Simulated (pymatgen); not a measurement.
# Powder pattern of SrRu₄Sb₁₂

SrRu₄Sb₁₂ (space group Im3̄, No. 204), with a = 9.355 Å (computed by DFT). The X-ray powder pattern was calculated from the crystal structure from 0° to 25° for Mo Kα₁ radiation (0.7093 Å) (kinematic theory, neutral, spherical atoms, the atoms at rest). Lines under 1 % of the strongest are left out.

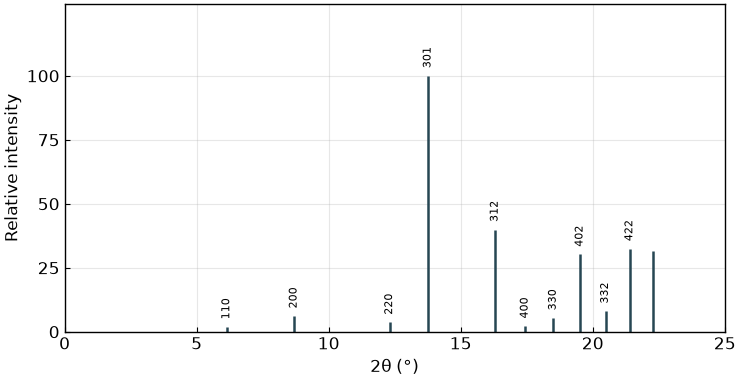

(301) dominates at 2θ = 13.77° (d = 2.958 Å). The next strongest, (312) at 16.31°, reaches 40 % of it. Five lines reach a fifth of the strongest: (301), (312), (402), (422) and (431). No line with an odd h + k + l appears, since the cell is body-centred.

The nine strongest lines:

```
2θ (°)  d (Å)  hkl  planes  relative intensity
  8.70  4.678  200       6                   6
 12.31  3.308  220      12                   4
 13.77  2.958  301      24                 100
 16.31  2.500  312      48                  40
 18.51  2.205  330      36                   5
 19.52  2.092  402      24                  30
 20.48  1.994  332      24                   8
 21.41  1.910  422      24                  32
 22.29  1.835  431      72                  31
```

The run (pymatgen, X-ray powder pattern, SrSb12Ru4) took 1.4 s on 1 thread of Arm Neoverse V1, shared host.
